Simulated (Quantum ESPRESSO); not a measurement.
# The band structure of BN

BN in the hexagonal space group P6₃/mmc, with a = 2.504 Å and c = 6.661 Å. The plot shows bands computed with PBE in Quantum ESPRESSO (a plane-wave cutoff of 980 eV). Dots are the computed points. Zero is the top of the valence band.

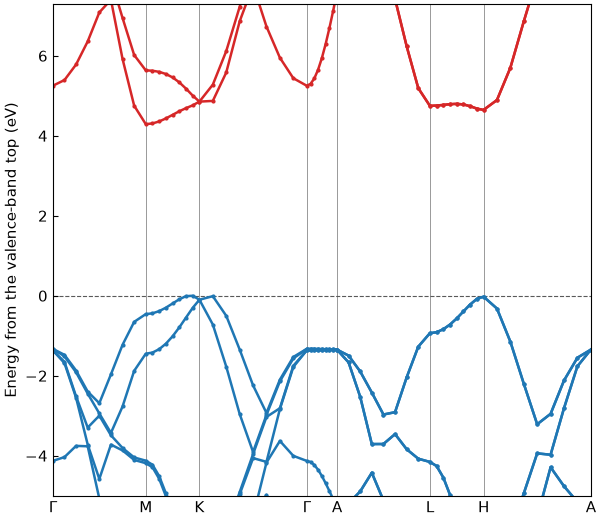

Along this path the valence-band top lies between K and M (about 12 % of the way from K) and the conduction-band bottom at M. The gap between them is 4.29 eV and indirect; the smallest vertical gap is 4.67 eV, at H. Another maximum, between K and Γ (about 13 % of the way from K), lies only 11 meV lower. Gaps from PBE tend to fall short of measured ones, often by a third or more.

| point | highest filled (eV) | lowest empty (eV) | difference (eV) |
| --- | --- | --- | --- |
| Γ | −1.33 | 5.25 | 6.58 |
| M | −0.46 | 4.29 | 4.75 |
| K | −0.10 | 4.85 | 4.95 |
| A | −1.35 | 7.59 | 8.93 |
| L | −0.94 | 4.75 | 5.69 |
| H | −0.02 | 4.65 | 4.67 |

Some of these levels lie outside the frame of the plot.

Measured cost of this study's runs, whether or not they are used above (Quantum ESPRESSO's pw.x, PBE, BN, 4 atoms, cutoff 72 Ry), all on 4 MPI ranks of Arm Neoverse V1, shared host:

| run | k-mesh | wall time |
| --- | --- | --- |
| SCF | 9×9×4 | 6.7 s |
| bands at fixed density | – | 5.2 s |

Each time is that of one step. Some steps read the files of earlier runs, which need not all be listed here.

[This study's Quantum ESPRESSO runs used version 7.5.]
